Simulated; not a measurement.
# CuF₂: which moments are parallel?

CuF₂ (space group P2₁/c, No. 14). Collinear spins, PBEsol+U. Red arrows stand for moments up, blue ones for moments down; the arrows' direction in space is only a way to draw them. Other atoms are drawn small. Thin lines mark a cell that repeats in the calculation.

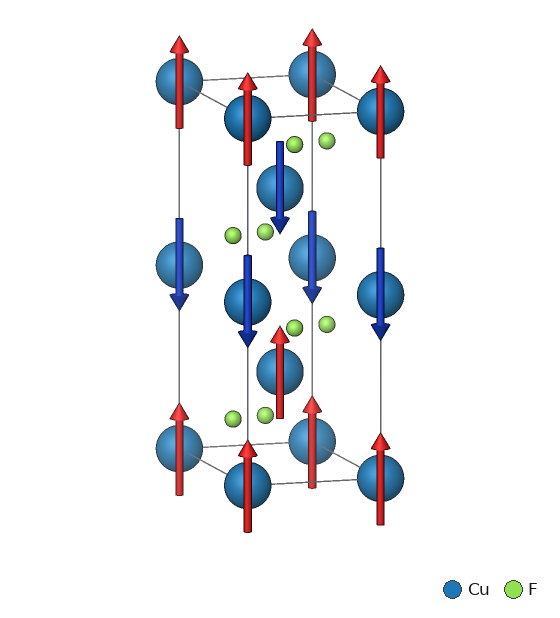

The Cu atoms carry 0.78 μB each, as the program attributes them to the atoms. Counted once each, as many moments point up as down, so the order is antiferromagnetic; the picture shows some atoms more than once. Seen from any one Cu atom, both Cu at 3.32 Å are parallel; of the 4 Cu at 3.51 Å, 2 are parallel and 2 antiparallel; of the 4 Cu at 3.75 Å, 2 are parallel and 2 antiparallel. Whether this order is the lowest in energy takes runs of other orders to tell.

Measured cost: 24 s on 4 threads of Arm Neoverse V2, shared host (SCF, PBEsol+U, spin-polarised, CuF2, 12 atoms, k-mesh 8×3×6, cutoff 420 eV).
